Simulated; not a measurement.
**NaF: single-point calculation**

NaF (R3m, 2 atoms in the cell), computed with DFT, LDA, PAW with the program's default frozen-core files, scalar-relativistic; levels at fixed fractional wave vectors of a strained or displaced cell, no spin polarisation.

The structure derives from an entry of the Crystallography Open Database. It belongs to a series of runs on one base structure; here: atom 1 moved by [0.01, 0.01, 0.01] Å, PAW files.

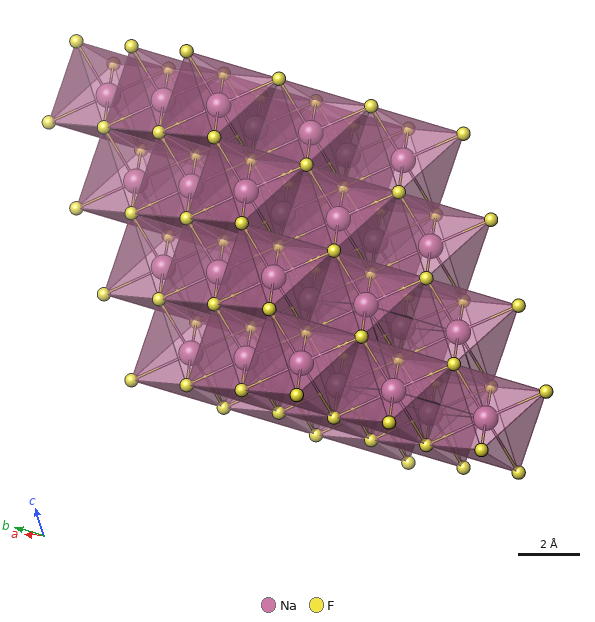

**Figure 1.** The structure as given in the input (polyhedral view of the cell of the calculation, repeated 2 × 2 × 3, seen at an oblique angle; polyhedra are completed across the faces of the cell). An atom can appear more than once, as a periodic image.

## Input
```yaml
crystal:
  lattice:
    - [0.0, 2.25178122026, 2.25178122026]
    - [2.25178122026, 0.0, 2.25178122026]
    - [2.25178122026, 2.25178122026, 0.0]
  atoms:
    - { symbol: Na, position: [0.002220464384, 0.002220464384, 0.002220464384] }
    - { symbol: F, position: [0.5, 0.5, 0.5] }
kpoints:
  mp_grid: { grid: [10, 10, 10] }
scf:
  occupations: { method: fixed }
  convergence: { dr2_threshold: 1.0e-10 }
hamiltonian:
  xc: lda
  pseudopotentials: { kind: paw }
output:
  forces: true
  stress: true
  eigenstates:
    kpoints:
      - [0.0, 0.0, 0.0]
      - [-0.5, 0.0, -0.5]
      - [0.0, -0.5, -0.5]
      - [-0.5, -0.5, 0.0]
      - [-0.5, 0.0, 0.0]
      - [0.0, -0.5, 0.0]
      - [0.0, 0.0, -0.5]
      - [-0.5, -0.5, -0.5]
  eigenvalues: true
```

Run on 1 thread of Arm Neoverse V2, 24 GiB of memory available, shared host.

Launched with:
```bash
dft run input.yaml --threads 1 --pin off --max-ram 3072MiB --backend cpu --events-out ev --progress --plain --runs-dir out
```

## The program's output
```
Engine: dft, aarch64-unknown-linux-gnu
Pseudopotentials: kind: paw
Pseudopotential: Na, paw, valence charge 9, recommended cutoff 420 eV (normal), Na.paw
Pseudopotential: F, paw, valence charge 7, recommended cutoff 420 eV (normal), F.paw
Functional definition: SPW92
  exchange = slater_x
  correlation = pw_c
Crystal: 2 atoms, lattice volume = 22.835 Å³
Basis set: ecut = 420 eV, 459 PW (Γ)
Bands: 12, of which v1, the nominal top of the filled ones, is band 8 counted from 1 (7 counted from 0)
Symmetry: 6 space group operations
Space group: R3m (ITA 160), of the structure as read, at distance tolerance 2.8e-5 Å
k-points: 116 of 1000 (time reversal used)
Non-local potential: Na, projectors of the file, l = 0: 3, l = 1: 2, l = 2: 1
Non-local potential: F, projectors of the file, l = 0: 2, l = 1: 2, l = 2: 1
PAW form: soft (Blöchl's): semilocal exchange-correlation on the pseudo side does not see the compensation charge
PAW frozen core: Na, regenerated for the run's functional, and the local potential with it (the file was generated under x = pbe(κ = 0.804, μ = 0.2195149727645171), c = pbe(β = 0.06672455060314922))
PAW frozen core: F, regenerated for the run's functional, and the local potential with it (the file was generated under x = pbe(κ = 0.804, μ = 0.2195149727645171), c = pbe(β = 0.06672455060314922))
PAW one-centre angular grid: Na, 110 points (default); XC on 64 Gauss nodes
PAW one-centre angular grid: F, 110 points (default); XC on 64 Gauss nodes
Initial density: superposition of atomic densities (neutral atoms: chi_scale 0, normalization atom), corrected by the library's trained network
Initial wavefunctions: pseudopotential atomic-orbital guess
Functional: x = slater, c = lda
SCF iter   1: F=—  HF=-2263.115917 eV  |F-HF|=—  |Δ(HF+E_count)|=         —  Δρ=2.02e-2  dr2=6.40e-2  ethr=1.77e-3  ⟨swp⟩=4.5  Hψ=6736  notcnv=0  defer=221
preconditioner: auto → none  [insulator: Δε(μ)=6.175 eV  Ē_g=26.382 eV  n_scr=8 (ndim 8)  ℏωp=29.1 eV  f_vac=0.103  ε∞_Penn≈2.2]
SCF iter   2: F=—  HF=-2263.095263 eV  |F-HF|=—  |Δ(HF+E_count)|=   2.07e-2  Δρ=9.94e-3  dr2=1.02e-2  ethr=4.00e-4  ⟨swp⟩=2.0  Hψ=2915  notcnv=0  defer=230
SCF iter   3: F=—  HF=-2263.091919 eV  |F-HF|=—  |Δ(HF+E_count)|=   3.34e-3  Δρ=1.49e-3  dr2=3.66e-4  ethr=6.39e-5  ⟨swp⟩=2.0  Hψ=1968  notcnv=0  defer=230
SCF iter   4: F=—  HF=-2263.091784 eV  |F-HF|=—  |Δ(HF+E_count)|=   1.34e-4  Δρ=4.94e-4  dr2=1.82e-5  ethr=2.29e-6  ⟨swp⟩=2.2  Hψ=2295  notcnv=0  defer=183
SCF iter   5: F=—  HF=-2263.091776 eV  |F-HF|=—  |Δ(HF+E_count)|=   8.14e-6  Δρ=3.93e-5  dr2=2.63e-7  ethr=1.14e-7  ⟨swp⟩=2.0  Hψ=1642  notcnv=0
SCF iter   6: F=—  HF=-2263.091777 eV  |F-HF|=—  |Δ(HF+E_count)|=   3.43e-7  Δρ=4.42e-6  dr2=2.43e-9  ethr=1.65e-9  ⟨swp⟩=2.1  Hψ=1679  notcnv=0
SCF iter   7: F=-2263.091777 eV  HF=-2263.091777 eV  |F-HF|=5.91e-12  |Δ(HF+E_count)|=  5.00e-10  Δρ=2.89e-7  dr2=7.90e-12  ethr=1.00e-12  ⟨swp⟩=5.6  Hψ=6039  notcnv=0
SCF 1 converged in 7 iterations: F = -2263.091777 eV  dr2 = 7.90e-12
  greatest PAW one-centre occupation: 0.999 electrons in one spin orbital (limit 2), on the Na atom at site 0 (counted from 0), in its partial waves of l = 0
```

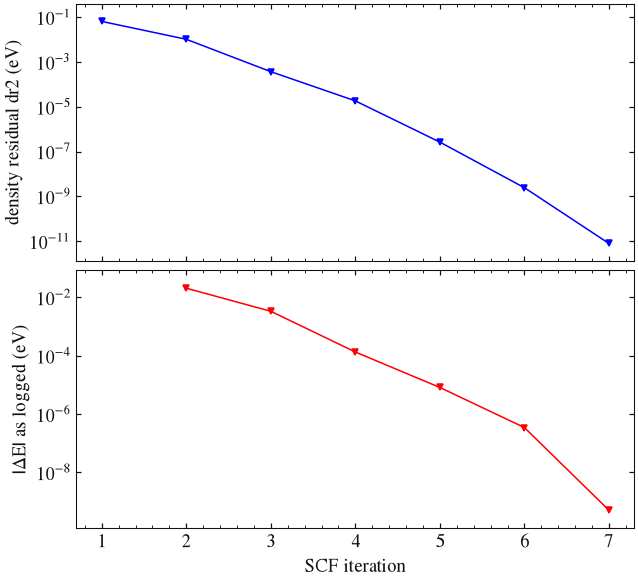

**Figure 2.** Convergence of the self-consistent field: density residual dr2 and size of the energy change against the SCF iteration. The residual falls at every step.

```
NSCF: frozen V_eff on 8 k-points
SCF converged after 7 iterations
Free energy (F): -2263.091777 eV
Harris-Foulkes:  -2263.091777 eV  (|F-HF|=5.91e-12)
Internal energy: -2263.091777 eV  (E = F + TS)
E sigma→0 (E₀):  -2263.091777 eV
Fermi energy:    1.246108 eV
--- Per-component energies (eV) ---
  E_band       = -225.622117
  E_kinetic    = 327.954041
  E_local      = -1637.299424  (includes V_loc(G=0)·N_el)
  E_nonlocal   = 192.672570
  E_hartree    = 575.242970
  E_xc         = -117.389637
  E_vxc        = -152.247110  (∫ρ·V_xc dr)
  E_paw        = -432.168798  (= ΣΔE_a)
  E_vpaw       = -107.189904  (= ΣTr[D̂ρ^β])
  E_aug_tail   = 0.001853  (compensation charges beyond the density's cutoff)
  E_ewald      = -1172.359494
  E_core_change = 0.254142  (= ΣΔE_core)
  E_smearing   = -0.000000  (= −TS)
  E_closure    = -0.000000  (closes the sum)
  Σ components = -2263.091777   (vs F -2263.091777, Δ=0.00e0)
--- Forces (eV/Å), atoms counted from 1 ---
  atom   1  Na    -0.02889263    -0.02889263    -0.02889263
  atom   2  F      0.02889280     0.02889280     0.02889280
  max |Σ_I F_I| component: 1.77e-7 eV/Å
--- Stress (GPa, compression-positive) ---
       -0.030562      -0.003643      -0.003643
       -0.003643      -0.030562      -0.003643
       -0.003643      -0.003643      -0.030562
  P = ⅓ Tr σ = -0.0306 GPa (-0.306 kbar)
--- Band table (eV; the first three rows and the last of 116) ---
  k-point 0: bands = ["-44.8539", "-17.6766", "-17.2979", "-17.2979", "-17.2969", "1.2460", "1.2460", "1.2461", "7.7015", "20.3973", "20.3973", "20.3987"]
  k-point 1: bands = ["-44.8518", "-17.8384", "-17.2995", "-17.2994", "-17.1187", "1.0159", "1.2160", "1.2162", "8.0860", "19.0742", "20.5773", "20.5786"]
  k-point 2: bands = ["-44.8463", "-18.0703", "-17.3035", "-17.3034", "-16.8436", "0.4871", "1.1363", "1.1364", "9.0596", "17.2974", "21.0417", "21.0428"]
  k-point 115: bands = ["-44.8320", "-18.4164", "-17.3138", "-17.3138", "-16.3804", "-0.6056", "0.9354", "0.9354", "12.1831", "14.0846", "21.8840", "21.8840"]
```

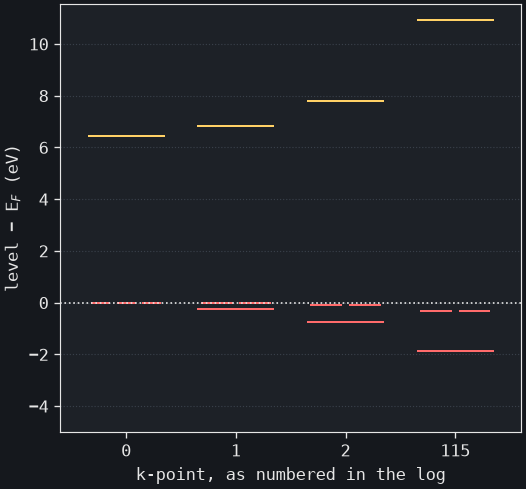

**Figure 3.** Kohn–Sham levels near the Fermi level (dotted) at the few k-points that the log prints; levels within 0.02 eV of each other stand side by side. Among these points the highest filled and lowest empty levels are 6.46 eV apart, which is the gap on the mesh.

## Key numbers

```json
{"quantity": "outcome", "value": "converged"}
{"quantity": "space group (tolerance 0.01 Å)", "value": "R3m (160)"}
{"quantity": "electrons treated", "value": "16"}
{"quantity": "free energy", "value": "−2263.0918 eV"}
{"quantity": "Fermi energy", "value": "1.246 eV"}
{"quantity": "gap on the k-point mesh", "value": "6.46 eV"}
{"quantity": "pressure", "value": "−0.03 GPa"}
{"quantity": "largest force (length of the vector)", "value": "0.050 eV/Å"}
{"quantity": "wall time", "value": "3.2 s"}
{"quantity": "peak memory", "value": "0.28 GiB"}
```
